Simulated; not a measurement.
YScO2. A set of calculations on one system.

Space group R-3m; the calculation finds a residual pressure of about −8 GPa at this fixed cell. The cell comes from a database of computed structures, not from a measurement.

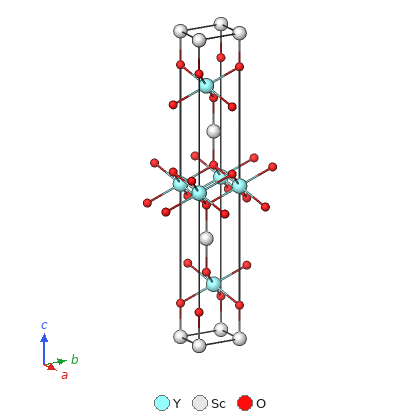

The conventional cell.

```cif
data_structure
_symmetry_space_group_name_H-M 'P 1'
_symmetry_Int_Tables_number 1
_cell_length_a 3.5865
_cell_length_b 3.5865
_cell_length_c 18.3954
_cell_angle_alpha 90.000
_cell_angle_beta 90.000
_cell_angle_gamma 120.000
_cell_volume 204.92
loop_
_atom_site_label
_atom_site_type_symbol
_atom_site_fract_x
_atom_site_fract_y
_atom_site_fract_z
_atom_site_occupancy
Y1 Y 0.66667 0.33333 0.83333 1
Y2 Y 0.00000 0.00000 0.50000 1
Y3 Y 0.33333 0.66667 0.16667 1
Sc1 Sc 0.66667 0.33333 0.33333 1
Sc2 Sc 0.33333 0.66667 0.66667 1
Sc3 Sc 0.00000 0.00000 0.00000 1
O1 O 0.66667 0.33333 0.44331 1
O2 O 0.33333 0.66667 0.77665 1
O3 O 0.00000 0.00000 0.10998 1
O4 O 0.00000 0.00000 0.89002 1
O5 O 0.66667 0.33333 0.22335 1
O6 O 0.33333 0.66667 0.55669 1
```

Theory: DFT LDA, scalar-relativistic, plane waves, PAW.

Core electrons are frozen (PAW), so the maps are meaningful between the atoms, not at the nuclei.

## 1. Bonding charge

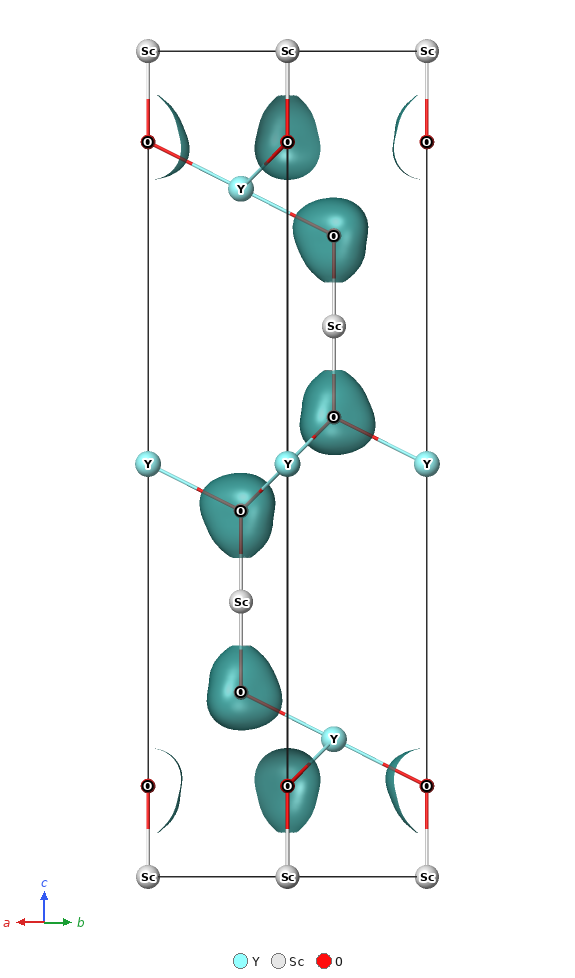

Density of the crystal less the sum of free-atom densities: teal surfaces at +0.08, none at −0.08 e/Å³, in the conventional cell seen along [110] (the regions close to the nuclei are left out). Cores are masked to 1.0 Å (Y), 1.0 Å (Sc) and 0.6 Å (O).

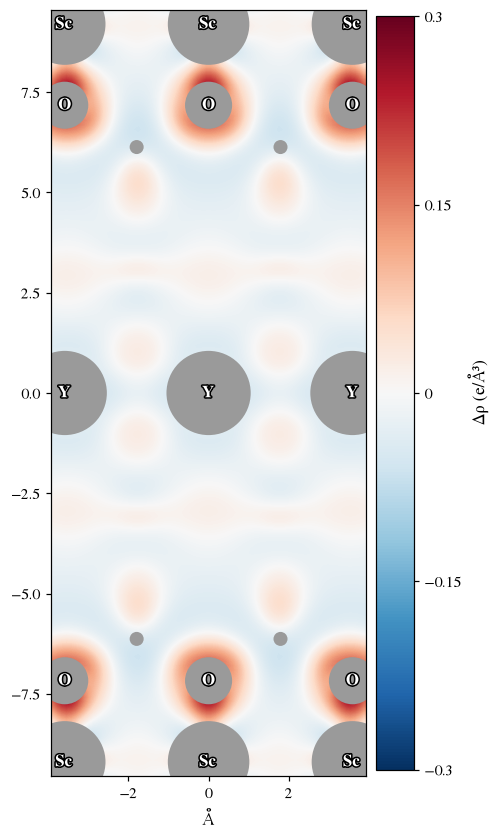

Also shown: a map on the (100) plane of the conventional cell, with grey discs over the atomic cores.

**Read the map: where is density gained and where lost?**

O–Sc (2.02 Å): Δρ is +0.12 e/Å³ at the midpoint (inside or at the edge of a masked core, so read it with care).
- O–Y (2.32 Å): Δρ is +0.03 e/Å³ at the midpoint (close to a masked core, so read it with care) (this contact isn't in the plane drawn).
- Y–Y (3.59 Å): Δρ is −0.02 e/Å³ at the midpoint.
- Sc–Sc (3.59 Å): Δρ is +0.011 e/Å³ at the midpoint.
- Over the whole cell, outside the masked cores, the largest gain lies at the edge of the masked core of O, and the largest loss lies at the edge of the masked core of Y.
- The rearranged charge, half the integral of |Δρ|, is about 0.27 e an atom.
- Bader charges: Y +2.09, Sc +0.81 and O −1.45 e.

## 2. One group of states

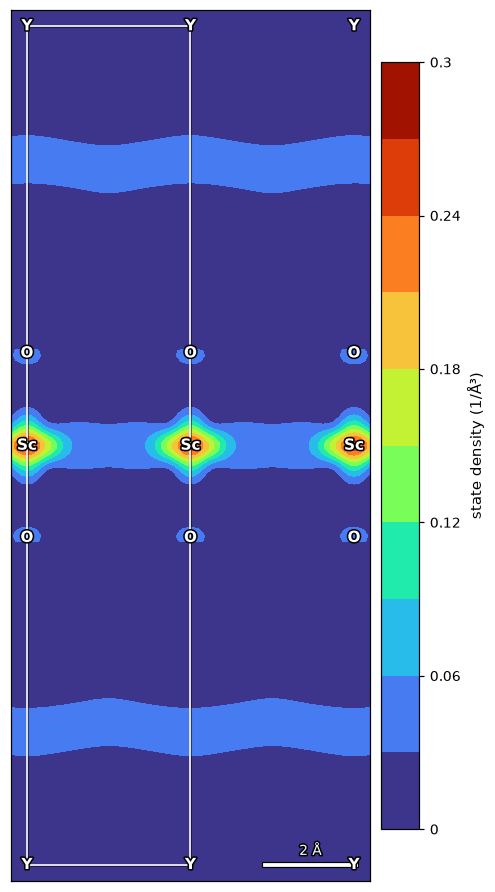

Density of the Kohn–Sham states from −1.2 to 0.0 eV about the Fermi level (the filled states just under the Fermi level), scaled to one electron a cell: a map on the (010) plane of the conventional cell.

**Describe these states.**

Löwdin projections on the PAW files' atomic orbitals give Sc 3d (65 %), Sc 4s (15 %) and Y 4d (10 %).
- In space (atomic cells sized by Bader volumes) the density divides as Sc about 80 %, O about 15 % and Y little.
- It nearly vanishes midway along the shortest O–Y contact.

## 3. Moving an atom

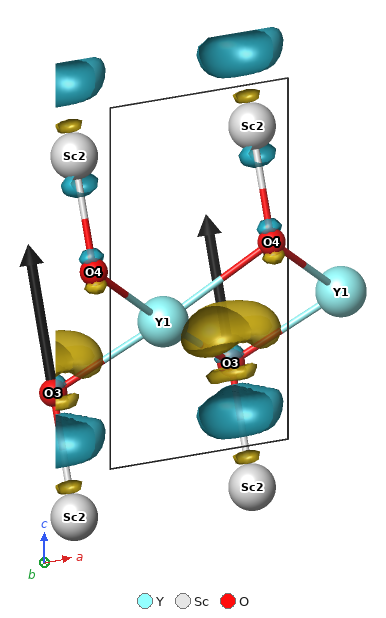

*O3 was moved by 0.15 Å roughly along [−1 0 2] in the axes of the cell drawn (arrow, not to scale). Change of the density less the rigid motion of the neutral atom's own density: yellow surfaces at +0.02 and cyan ones at −0.02 e/Å³, in the cell of the calculation (origin moved) seen along the b axis.*

**Describe the electronic response.**

About 0.14 e is rearranged in the cell. Outside the cores the largest gain, 0.04 e/Å³, lies 0.8 Å from an oxygen nucleus and 1.5 Å from an yttrium one, and the largest loss lies at the edge of the masked core of O.

**How much does the computed force on the atom change?**

The force on it changes by 1.68 eV/Å along the move, against it: a stiffness of about 11 eV/Å² for this sublattice shift.

## 4. Doping

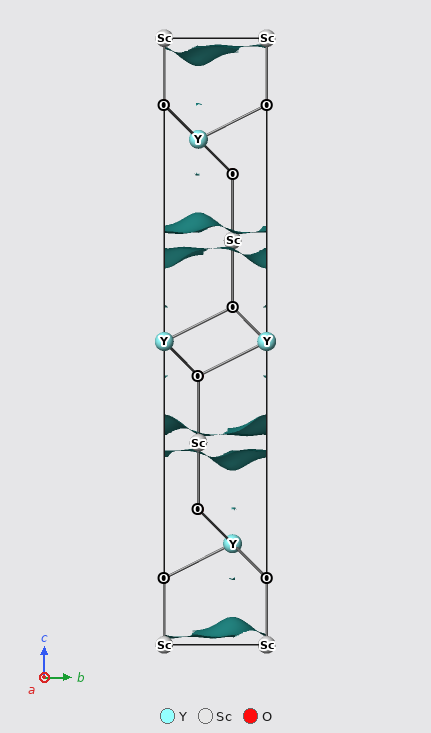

Where the hole sits when 0.5 electron is taken from the 4-atom cell of the calculation (uniform compensating background, atoms fixed); the change of density for each carrier, counted positive where the carrier is: teal surfaces at +0.03, none at −0.03 1/Å³, in the conventional cell seen along the a axis (the regions close to the nuclei are left out). Cores are masked to 1.0 Å (Y), 1.0 Å (Sc) and 0.6 Å (O).

**Where does the doped charge go?**

Summed over atomic cells sized by the Bader volumes, the hole divides as Sc about 55 %, O about 30 % and Y about 15 %; the most favoured element is Sc, which fills 35 % of the volume.
- Over the whole cell, outside the cores, it is densest at the edge of the masked core of Sc.
- The counter-flow of charge adds up to under 0.1 e for each carrier.
- These are shares of the net change, screening included; the states that take the carrier can be more concentrated.
- This is very heavy doping, far beyond the dilute limit.

## 5. Another level of theory

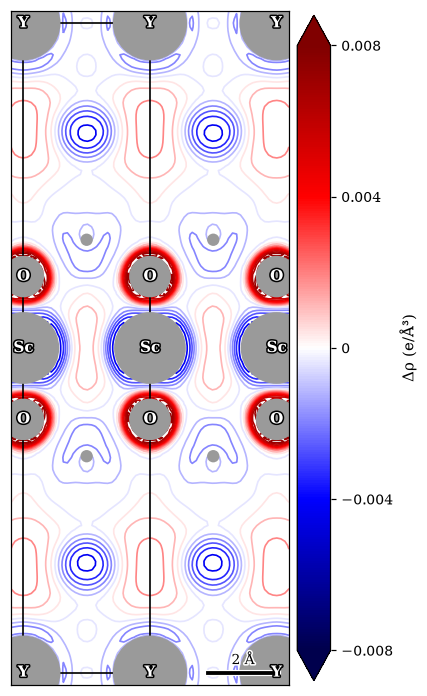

YScO2: difference of two self-consistent densities at the same geometry, ρ(PBEsol) − ρ(LDA), on the (010) plane of the conventional cell. Grey discs cover the cores, where the PAW densities can't be compared. Cores are masked to 1.0 Å (Y), 1.0 Å (Sc) and 0.6 Å (O).

Both runs: unnamed code, scalar-relativistic, plane waves and PAW, same cutoff, k-points and PAW files (made with PBE).

**What differs between the two levels of theory?**

Against LDA, and outside the masked cores, the largest gain lies at the edge of the masked core of O, and the largest loss lies at the edge of the masked core of Sc.
Bader charges are Y +2.09, Sc +0.81 and O −1.45 e with LDA and Y +2.10, Sc +0.81 and O −1.46 e with PBEsol.
At this volume the pressure is −8 GPa with LDA and −5 GPa with PBEsol.

## 6. Putting it together

Charge passes from Y (Pauling electronegativity 1.22, the largest loss an atom) to O (3.44, the largest gain), the direction that the scale predicts; the Bader charges fall short of whole formal charges, as they usually do.

Run times: 81 s (base cell), 29 s (state densities), 110 s (moved atom), 78 s (hole) and 80 s (PBEsol), on 1 thread of Arm Neoverse N1, on a shared host.
